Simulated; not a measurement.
**Geometry relaxation of Ti4O3 (part 1 of 2)**

System: Ti4O3 (slab, 7 atoms in the cell).
Method: DFT PBE, scalar-relativistic, plane waves, PAW, PAW set soft_1, no spin polarisation.

The structure derives from an entry of the Crystallography Open Database. The input holds or restrains some coordinates. Forces given for the steps count only the free coordinates. Figures and captions count atoms from 1; the log counts them from 0 in places.

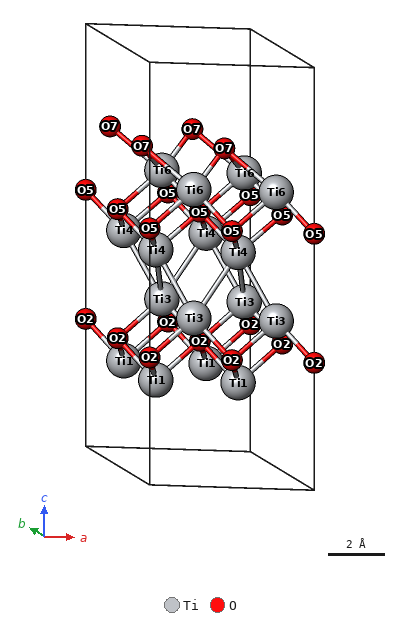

*The structure as given in the input (ball-and-stick view of the 2 × 2 repeat of the cell, with the vacuum cut short, seen slightly off an axis; atoms are numbered from 1 in the order of the input). An atom can appear more than once, as a periodic image.*

Input:
```yaml
crystal:
  lattice:
    - [2.9788563649, 0.0, 0.0]
    - [-1.4894281825, 2.5797652862, 0.0]
    - [0.0, 0.0, 22.8294033475]
  atoms:
    - { symbol: Ti, position: [0.3333333333, 0.6666666667, 0.1752126387] }
    - { symbol: O, position: [0.0, 0.0, 0.2312502664] }
    - { symbol: Ti, position: [0.6666666667, 0.3333333333, 0.2872878942] }
    - { symbol: Ti, position: [0.3333333333, 0.6666666667, 0.3868265946] }
    - { symbol: O, position: [0.0, 0.0, 0.4408221888] }
    - { symbol: Ti, position: [0.6666666667, 0.3333333333, 0.4962636638] }
    - { symbol: O, position: [1.1666666667, 0.6666666667, 0.5549598978] }
basis:
  ecutwfc: 420
kpoints:
  mp_grid: { grid: [9, 9, 1] }
hamiltonian:
  xc: pbe
  pseudopotentials: { kind: paw, paw: { folder: soft_1 } }
scf:
  occupations: { method: gaussian, width: 0.1 }
output:
  forces: true
  eigenvalues: true
  write_density: true
  write_potential: true
  elf: true
  volumetric_format: npy
relax:
  adjacent_minimum: "off"
  f_tol: 0.025
  max_steps: 16
  constraints: [{ sites: [0, 1, 2, 3, 4, 5] }, { sites: [6], fix: xy }]
efield:
  axis: 3
  dipole_correction: true
  ramp_width: 0.04
```

Launched with:
```bash
dft run input.yaml --threads 2 --pin off --max-ram 6144MiB --backend cpu --events-out ev --progress --plain --runs-dir out
```

Log:
```
Engine: dft, aarch64-unknown-linux-gnu
Pseudopotentials: kind: paw
Pseudopotential: Ti, paw, valence charge 12, recommended cutoff 420 eV (normal), [file]
Pseudopotential: O, paw, valence charge 6, recommended cutoff 420 eV (normal), [file]
Functional definition: PBE
  parameter kappa = 0.804
  parameter beta = 0.06672455060314922
  exchange = pbe_x(kappa = kappa, mu = beta*pi^2/3)
  correlation = pbe_c(beta = beta)
Crystal: 7 atoms, lattice volume = 175.438 Å³
Basis set: ecut = 420 eV, 3341 PW (Γ), exchange–correlation on 40×40×320 points (8 copies of the dense FFT grid, shifted against one another)
Bands: 40, of which v1, the nominal top of the filled ones, is band 33 counted from 1 (32 counted from 0)
Symmetry: 1 space group operations
Space group: P1 (ITA 1), of the structure as read, at distance tolerance 5.6e-5 Å
k-points: 41 of 81 (time reversal used)
Non-local potential: Ti, projectors of the file, l = 0: 3, l = 1: 2, l = 2: 3, l = 3: 1
Non-local potential: O, projectors of the file, l = 0: 2, l = 1: 2, l = 2: 1
PAW form: soft (Blöchl's): semilocal exchange-correlation on the pseudo side does not see the compensation charge
PAW one-centre angular grid: Ti, 590 points (default); XC on 64 Gauss nodes
PAW one-centre angular grid: O, 110 points (default); XC on 64 Gauss nodes
Initial density: superposition of atomic densities (neutral atoms: chi_scale 0, normalization atom)
Initial wavefunctions: pseudopotential atomic-orbital guess
Functional: x = pbe(κ = 0.804, μ = 0.2195149727645171), c = pbe(β = 0.06672455060314922)
SCF iter   1: F=—  HF=-11711.103670 eV  |F-HF|=—  |Δ(HF+E_count)|=         —  Δρ=1.05e-1  dr2=5.13e1  ethr=3.10e-3  p=-0.000 e·Å  D=-4.65e-7 V/Å  ΔV_dip=0.00 eV  dr2_dipole=1.20e1  V_vac-E_F(+/−)=7.39/7.39 eV  ⟨swp⟩=7.9  Hψ=7986  notcnv=0
efield: sawtooth ramp at fractional position 0.8451 (placed from the atoms, in the widest stretch of the axis that holds none; the zero of the levels goes with the place), width 0.0400; the density the first Hamiltonian is built on has a dipole p = -0.000 e·Å; the dipole correction subtracts the counter field D = -4.65e-7 V/Å, which shifts the + side's vacuum level by +0.00 eV against the − side's; the planar-averaged density in the ramp window peaks in size at 1.5e-6 e/Å³
preconditioner: auto → LDOS  [metal: Δε(μ)=0.004 eV  Ē_g=7.878 eV  σ=0.100 eV  W_gap=0.02  n_scr=16 (ndim 8)  ℏωp=15.4 eV  f_vac=0.476  D(μ)=5.42/eV (n_scr^D=16)  β→1.0]
SCF iter   2: F=—  HF=-11707.937092 eV  |F-HF|=—  |Δ(HF+E_count)|=    3.17e0  Δρ=9.63e-2  dr2=3.84e1  ethr=3.10e-3  p=-0.184 e·Å  D=-1.90e-1 V/Å  ΔV_dip=4.33 eV  dr2_dipole=2.08e1  V_vac-E_F(+/−)=7.65/3.32 eV  ⟨swp⟩=5.8  Hψ=4968  notcnv=0  defer=49
SCF iter   3: F=—  HF=-11705.902436 eV  |F-HF|=—  |Δ(HF+E_count)|=    2.03e0  Δρ=2.33e-2  dr2=3.12e0  ethr=3.10e-3  p=-0.062 e·Å  D=-6.44e-2 V/Å  ΔV_dip=1.47 eV  dr2_dipole=1.36e-1  V_vac-E_F(+/−)=6.54/5.07 eV  ⟨swp⟩=5.2  Hψ=4557  notcnv=0  defer=65
SCF iter   4: F=—  HF=-11705.711022 eV  |F-HF|=—  |Δ(HF+E_count)|=   1.91e-1  Δρ=8.69e-3  dr2=8.77e-1  ethr=3.10e-3  p=-0.098 e·Å  D=-1.01e-1 V/Å  ΔV_dip=2.30 eV  dr2_dipole=3.79e-1  V_vac-E_F(+/−)=7.28/4.98 eV  ⟨swp⟩=2.3  Hψ=2399  notcnv=0  defer=63
SCF iter   5: F=—  HF=-11705.714865 eV  |F-HF|=—  |Δ(HF+E_count)|=   3.84e-3  Δρ=6.02e-3  dr2=1.36e-1  ethr=1.33e-3  p=-0.112 e·Å  D=-1.16e-1 V/Å  ΔV_dip=2.65 eV  dr2_dipole=4.72e-4  V_vac-E_F(+/−)=7.50/4.86 eV  ⟨swp⟩=2.5  Hψ=2466  notcnv=0  defer=64
SCF iter   6: F=—  HF=-11705.704947 eV  |F-HF|=—  |Δ(HF+E_count)|=   9.92e-3  Δρ=1.62e-3  dr2=1.26e-2  ethr=2.06e-4  p=-0.107 e·Å  D=-1.11e-1 V/Å  ΔV_dip=2.53 eV  dr2_dipole=7.60e-4  V_vac-E_F(+/−)=7.35/4.82 eV  ⟨swp⟩=2.2  Hψ=2433  notcnv=0  defer=62
SCF iter   7: F=—  HF=-11705.705143 eV  |F-HF|=—  |Δ(HF+E_count)|=   1.96e-4  Δρ=6.51e-4  dr2=9.27e-4  ethr=1.91e-5  p=-0.109 e·Å  D=-1.12e-1 V/Å  ΔV_dip=2.56 eV  dr2_dipole=2.18e-5  V_vac-E_F(+/−)=7.33/4.77 eV  ⟨swp⟩=2.5  Hψ=2315  notcnv=0  defer=62
SCF iter   8: F=—  HF=-11705.705308 eV  |F-HF|=—  |Δ(HF+E_count)|=   1.66e-4  Δρ=3.13e-4  dr2=7.20e-4  ethr=1.40e-6  p=-0.110 e·Å  D=-1.13e-1 V/Å  ΔV_dip=2.58 eV  dr2_dipole=1.29e-4  V_vac-E_F(+/−)=7.31/4.73 eV  ⟨swp⟩=2.5  Hψ=2534  notcnv=0  defer=62
SCF iter   9: F=—  HF=-11705.705352 eV  |F-HF|=—  |Δ(HF+E_count)|=   4.34e-5  Δρ=9.85e-5  dr2=3.55e-5  ethr=1.09e-6  p=-0.111 e·Å  D=-1.15e-1 V/Å  ΔV_dip=2.61 eV  dr2_dipole=1.71e-5  V_vac-E_F(+/−)=7.31/4.70 eV  ⟨swp⟩=1.9  Hψ=1655  notcnv=0  defer=62
SCF iter  10: F=-11705.705352 eV  HF=-11705.705363 eV  |F-HF|=1.08e-5  |Δ(HF+E_count)|=   1.12e-5  Δρ=4.98e-5  dr2=1.06e-5  ethr=2.37e-8  p=-0.111 e·Å  D=-1.15e-1 V/Å  ΔV_dip=2.62 eV  dr2_dipole=3.09e-6  V_vac-E_F(+/−)=7.31/4.69 eV  ⟨swp⟩=28.7  Hψ=20045  notcnv=0
SCF 1 converged in 10 iterations: F = -11705.705352 eV  dr2 = 1.06e-5
  greatest PAW one-centre occupation: 0.999 electrons in one spin orbital (limit 2), on the Ti atom at site 2 (counted from 0), in its partial waves of l = 0
relax step   1: F+E_penalty+E_count = -11705.70535195 eV  Δ(F+E_penalty+E_count) = +0.000e0 eV  max|allowed force component| = 3.930e0 eV/Å  Δτ_max = 0.0000 Å  (10 SCF iters, dr2 threshold 1.56e-5 eV, accepted)
Initial density: handed on by an earlier stage of this run
Initial wavefunctions: those handed on with the density
iter 1 solved again at ethr=3.16e-4 eV; its pass at ethr=3.10e-3 eV (dr2=2.09e-1 eV) is discarded
SCF iter   1: F=—  HF=-11706.251623 eV  |F-HF|=—  |Δ(HF+E_count)|=         —  Δρ=1.07e-2  dr2=2.02e-1  ethr=3.16e-4  p=-0.111 e·Å  D=-1.15e-1 V/Å  ΔV_dip=2.62 eV  dr2_dipole=4.32e-2  V_vac-E_F(+/−)=7.32/4.69 eV  ⟨swp⟩=2.0  Hψ=6139  notcnv=0  defer=60
efield: sawtooth ramp at fractional position 0.8451 (handed on by an earlier solve), width 0.0400; the density the first Hamiltonian is built on has a dipole p = -0.111 e·Å; the dipole correction subtracts the counter field D = -1.15e-1 V/Å, which shifts the + side's vacuum level by +2.62 eV against the − side's; the planar-averaged density in the ramp window peaks in size at 2.9e-6 e/Å³
preconditioner: auto → LDOS  [metal: Δε(μ)=0.006 eV  Ē_g=8.349 eV  σ=0.100 eV  W_gap=0.03  n_scr=16 (ndim 8)  ℏωp=16.3 eV  f_vac=0.496  D(μ)=6.14/eV (n_scr^D=48)  β→1.0]
SCF iter   2: F=—  HF=-11706.221448 eV  |F-HF|=—  |Δ(HF+E_count)|=   3.02e-2  Δρ=6.79e-3  dr2=9.10e-2  ethr=3.06e-4  p=-0.032 e·Å  D=-3.31e-2 V/Å  ΔV_dip=0.76 eV  dr2_dipole=9.96e-3  V_vac-E_F(+/−)=5.44/4.69 eV  ⟨swp⟩=3.0  Hψ=3321  notcnv=0  defer=60
SCF iter   3: F=—  HF=-11706.188357 eV  |F-HF|=—  |Δ(HF+E_count)|=   3.31e-2  Δρ=8.02e-4  dr2=3.10e-3  ethr=1.38e-4  p=-0.068 e·Å  D=-6.96e-2 V/Å  ΔV_dip=1.59 eV  dr2_dipole=8.16e-4  V_vac-E_F(+/−)=6.28/4.69 eV  ⟨swp⟩=3.0  Hψ=2917  notcnv=0  defer=60
SCF iter   4: F=—  HF=-11706.188191 eV  |F-HF|=—  |Δ(HF+E_count)|=   1.66e-4  Δρ=3.23e-4  dr2=6.98e-4  ethr=4.69e-6  p=-0.066 e·Å  D=-6.82e-2 V/Å  ΔV_dip=1.56 eV  dr2_dipole=3.32e-4  V_vac-E_F(+/−)=6.24/4.69 eV  ⟨swp⟩=2.1  Hψ=2113  notcnv=0  defer=60
SCF iter   5: F=—  HF=-11706.188243 eV  |F-HF|=—  |Δ(HF+E_count)|=   5.20e-5  Δρ=2.65e-4  dr2=3.81e-4  ethr=1.06e-6  p=-0.066 e·Å  D=-6.82e-2 V/Å  ΔV_dip=1.56 eV  dr2_dipole=1.79e-5  V_vac-E_F(+/−)=6.24/4.68 eV  ⟨swp⟩=2.0  Hψ=1957  notcnv=0  defer=60
SCF iter   6: F=-11706.188213 eV  HF=-11706.188219 eV  |F-HF|=5.88e-6  |Δ(HF+E_count)|=   2.34e-5  Δρ=5.14e-5  dr2=8.17e-6  ethr=1.52e-7  p=-0.066 e·Å  D=-6.82e-2 V/Å  ΔV_dip=1.56 eV  dr2_dipole=3.19e-7  V_vac-E_F(+/−)=6.24/4.68 eV  ⟨swp⟩=24.6  Hψ=19287  notcnv=0
SCF 2 converged in 6 iterations: F = -11706.188213 eV  dr2 = 8.17e-6
  Residual-converged pass: ⟨swp⟩=1.1  Hψ=1807  notcnv=0  max |occ|·‖R‖ = 7.1e-9 eV (tolerance 1.0e-8 eV)  dr2=8.17e-6  dr2_onsite=4.69e-7  max |Δocc| = 7.1e-11
relax step   2: F+E_penalty+E_count = -11706.18821330 eV  Δ(F+E_penalty+E_count) = -4.829e-1 eV  max|allowed force component| = 1.223e0 eV/Å  Δτ_max = 0.1803 Å  (6 SCF iters, dr2 threshold 1.00e-4 eV, accepted)
SCF iter   1: F=—  HF=-11706.241090 eV  |F-HF|=—  |Δ(HF+E_count)|=         —  Δρ=4.25e-3  dr2=4.91e-2  ethr=4.55e-4  p=-0.066 e·Å  D=-6.82e-2 V/Å  ΔV_dip=1.56 eV  dr2_dipole=5.00e-3  V_vac-E_F(+/−)=6.24/4.69 eV  ⟨swp⟩=2.8  Hψ=3725  notcnv=0  defer=50
efield: sawtooth ramp at fractional position 0.8451 (handed on by an earlier solve), width 0.0400; the density the first Hamiltonian is built on has a dipole p = -0.066 e·Å; the dipole correction subtracts the counter field D = -6.82e-2 V/Å, which shifts the + side's vacuum level by +1.56 eV against the − side's; the planar-averaged density in the ramp window peaks in size at 3.7e-6 e/Å³
preconditioner: auto → LDOS  [metal: Δε(μ)=0.008 eV  Ē_g=8.444 eV  σ=0.100 eV  W_gap=0.05  n_scr=16 (ndim 8)  ℏωp=16.3 eV  f_vac=0.499  D(μ)=6.13/eV (n_scr^D=48)  β→1.0]
SCF iter   2: F=—  HF=-11706.234675 eV  |F-HF|=—  |Δ(HF+E_count)|=   6.41e-3  Δρ=2.73e-3  dr2=3.27e-2  ethr=7.44e-5  p=-0.029 e·Å  D=-2.96e-2 V/Å  ΔV_dip=0.68 eV  dr2_dipole=6.18e-3  V_vac-E_F(+/−)=5.36/4.68 eV  ⟨swp⟩=3.0  Hψ=3391  notcnv=0  defer=54
SCF iter   3: F=—  HF=-11706.226799 eV  |F-HF|=—  |Δ(HF+E_count)|=   7.88e-3  Δρ=7.19e-4  dr2=2.29e-3  ethr=4.96e-5  p=-0.046 e·Å  D=-4.73e-2 V/Å  ΔV_dip=1.08 eV  dr2_dipole=3.66e-4  V_vac-E_F(+/−)=5.76/4.68 eV  ⟨swp⟩=2.9  Hψ=2405  notcnv=0  defer=54
SCF iter   4: F=—  HF=-11706.226663 eV  |F-HF|=—  |Δ(HF+E_count)|=   1.36e-4  Δρ=2.59e-4  dr2=6.39e-4  ethr=3.46e-6  p=-0.045 e·Å  D=-4.67e-2 V/Å  ΔV_dip=1.07 eV  dr2_dipole=3.23e-4  V_vac-E_F(+/−)=5.75/4.68 eV  ⟨swp⟩=2.3  Hψ=2148  notcnv=0  defer=53
SCF iter   5: F=—  HF=-11706.226692 eV  |F-HF|=—  |Δ(HF+E_count)|=   2.93e-5  Δρ=2.85e-4  dr2=1.45e-4  ethr=9.67e-7  p=-0.045 e·Å  D=-4.64e-2 V/Å  ΔV_dip=1.06 eV  dr2_dipole=1.66e-6  V_vac-E_F(+/−)=5.74/4.68 eV  ⟨swp⟩=2.3  Hψ=2143  notcnv=0  defer=53
SCF iter   6: F=-11706.226677 eV  HF=-11706.226677 eV  |F-HF|=5.90e-7  |Δ(HF+E_count)|=   1.57e-5  Δρ=2.30e-5  dr2=1.02e-6  ethr=1.42e-7  p=-0.045 e·Å  D=-4.65e-2 V/Å  ΔV_dip=1.06 eV  dr2_dipole=5.12e-8  V_vac-E_F(+/−)=5.75/4.68 eV  ⟨swp⟩=22.4  Hψ=17800  notcnv=0
SCF 3 converged in 6 iterations: F = -11706.226677 eV  dr2 = 1.02e-6
relax step   3: F+E_penalty+E_count = -11706.22667715 eV  Δ(F+E_penalty+E_count) = -3.846e-2 eV  max|allowed force component| = 1.447e-1 eV/Å  Δτ_max = 0.0696 Å  (6 SCF iters, dr2 threshold 9.35e-5 eV, accepted)
SCF iter   1: F=—  HF=-11706.227353 eV  |F-HF|=—  |Δ(HF+E_count)|=         —  Δρ=4.37e-4  dr2=5.84e-4  ethr=7.40e-6  p=-0.045 e·Å  D=-4.65e-2 V/Å  ΔV_dip=1.06 eV  dr2_dipole=4.97e-5  V_vac-E_F(+/−)=5.75/4.68 eV  ⟨swp⟩=2.0  Hψ=2742  notcnv=0
efield: sawtooth ramp at fractional position 0.8451 (handed on by an earlier solve), width 0.0400; the density the first Hamiltonian is built on has a dipole p = -0.045 e·Å; the dipole correction subtracts the counter field D = -4.65e-2 V/Å, which shifts the + side's vacuum level by +1.06 eV against the − side's; the planar-averaged density in the ramp window peaks in size at 4.0e-6 e/Å³
preconditioner: auto → LDOS  [metal: Δε(μ)=0.006 eV  Ē_g=8.456 eV  σ=0.100 eV  W_gap=0.03  n_scr=16 (ndim 8)  ℏωp=16.3 eV  f_vac=0.498  D(μ)=6.12/eV (n_scr^D=48)  β→1.0]
SCF iter   2: F=—  HF=-11706.227277 eV  |F-HF|=—  |Δ(HF+E_count)|=   7.60e-5  Δρ=3.26e-4  dr2=4.70e-4  ethr=8.85e-7  p=-0.049 e·Å  D=-5.06e-2 V/Å  ΔV_dip=1.15 eV  dr2_dipole=6.89e-5  V_vac-E_F(+/−)=5.84/4.68 eV  ⟨swp⟩=3.0  Hψ=3044  notcnv=0
SCF iter   3: F=—  HF=-11706.227191 eV  |F-HF|=—  |Δ(HF+E_count)|=   8.62e-5  Δρ=1.02e-4  dr2=3.04e-5  ethr=7.13e-7  p=-0.047 e·Å  D=-4.87e-2 V/Å  ΔV_dip=1.11 eV  dr2_dipole=2.05e-6  V_vac-E_F(+/−)=5.80/4.68 eV  ⟨swp⟩=2.5  Hψ=2154  notcnv=0
SCF iter   4: F=—  HF=-11706.227187 eV  |F-HF|=—  |Δ(HF+E_count)|=   3.12e-6  Δρ=2.65e-5  dr2=5.30e-6  ethr=4.61e-8  p=-0.047 e·Å  D=-4.87e-2 V/Å  ΔV_dip=1.11 eV  dr2_dipole=2.63e-6  V_vac-E_F(+/−)=5.80/4.68 eV  ⟨swp⟩=3.0  Hψ=2280  notcnv=0
SCF iter   5: F=-11706.227187 eV  HF=-11706.227188 eV  |F-HF|=7.01e-7  |Δ(HF+E_count)|=   4.63e-7  Δρ=1.52e-5  dr2=7.89e-7  ethr=1.98e-9  p=-0.047 e·Å  D=-4.88e-2 V/Å  ΔV_dip=1.11 eV  dr2_dipole=1.91e-7  V_vac-E_F(+/−)=5.80/4.68 eV  ⟨swp⟩=18.0  Hψ=14999  notcnv=0
SCF 4 converged in 5 iterations: F = -11706.227187 eV  dr2 = 7.89e-7
  Residual-converged pass: ⟨swp⟩=1.0  Hψ=1804  notcnv=0  max |occ|·‖R‖ = 7.1e-9 eV (tolerance 1.0e-8 eV)  dr2=7.89e-7  dr2_onsite=2.72e-8  max |Δocc| = 5.4e-11
relax step   4: F+E_penalty+E_count = -11706.22718724 eV  Δ(F+E_penalty+E_count) = -5.101e-4 eV  max|allowed force component| = 1.519e-3 eV/Å  Δτ_max = 0.0069 Å  (5 SCF iters, dr2 threshold 1.31e-6 eV, accepted)
iter 1 solved again at ethr=1.43e-9 eV; its pass at ethr=3.10e-3 eV (dr2=9.42e-7 eV) is discarded
SCF iter   1: F=—  HF=-11706.227204 eV  |F-HF|=—  |Δ(HF+E_count)|=         —  Δρ=1.56e-5  dr2=9.42e-7  ethr=1.43e-9  p=-0.047 e·Å  D=-4.88e-2 V/Å  ΔV_dip=1.11 eV  dr2_dipole=2.54e-7  V_vac-E_F(+/−)=5.80/4.68 eV  ⟨swp⟩=1.0  Hψ=4264  notcnv=0
efield: sawtooth ramp at fractional position 0.8451 (handed on by an earlier solve), width 0.0400; the density the first Hamiltonian is built on has a dipole p = -0.047 e·Å; the dipole correction subtracts the counter field D = -4.88e-2 V/Å, which shifts the + side's vacuum level by +1.11 eV against the − side's; the planar-averaged density in the ramp window peaks in size at 3.8e-6 e/Å³
preconditioner: auto → LDOS  [metal: Δε(μ)=0.006 eV  Ē_g=8.453 eV  σ=0.100 eV  W_gap=0.04  n_scr=16 (ndim 8)  ℏωp=16.3 eV  f_vac=0.498  D(μ)=6.12/eV (n_scr^D=48)  β→1.0]
SCF iter   2: F=—  HF=-11706.227188 eV  |F-HF|=—  |Δ(HF+E_count)|=   1.60e-5  Δρ=1.81e-5  dr2=6.27e-7  ethr=1.43e-9  p=-0.047 e·Å  D=-4.88e-2 V/Å  ΔV_dip=1.11 eV  dr2_dipole=7.56e-8  V_vac-E_F(+/−)=5.80/4.68 eV  ⟨swp⟩=2.2  Hψ=2167  notcnv=0
SCF iter   3: F=-11706.227188 eV  HF=-11706.227188 eV  |F-HF|=3.76e-8  |Δ(HF+E_count)|=   2.15e-8  Δρ=3.87e-6  dr2=7.12e-8  ethr=1.52e-10  p=-0.047 e·Å  D=-4.88e-2 V/Å  ΔV_dip=1.11 eV  dr2_dipole=1.29e-8  V_vac-E_F(+/−)=5.80/4.68 eV  ⟨swp⟩=10.6  Hψ=12790  notcnv=0
SCF 5 converged in 3 iterations: F = -11706.227188 eV  dr2 = 7.12e-8
relax step   5: F+E_penalty+E_count = -11706.22718804 eV  Δ(F+E_penalty+E_count) = -8.025e-7 eV  max|allowed force component| = 1.685e-3 eV/Å  Δτ_max = 0.0000 Å  (3 SCF iters, accepted)
```

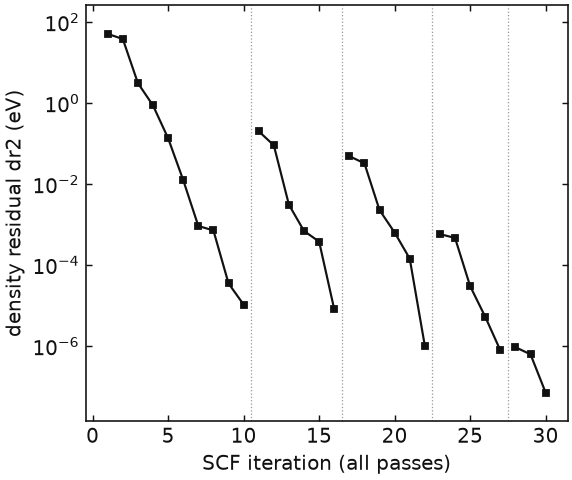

*Convergence of the self-consistent field: density residual dr2 against the SCF iteration. The dotted lines part the SCF passes of the relaxation: geometry steps, rejected trials and re-solves on a re-selected basis.*

The 5 passes take 3 to 10 iterations each, 30 in all.

Timing: the PBE relaxation behind this (7 atoms in its input) took 3 min (wall time) on 2 threads of Arm Neoverse N1, with a peak memory of 0.53 GiB. The host was shared, so the time is rough. The program was a development build.
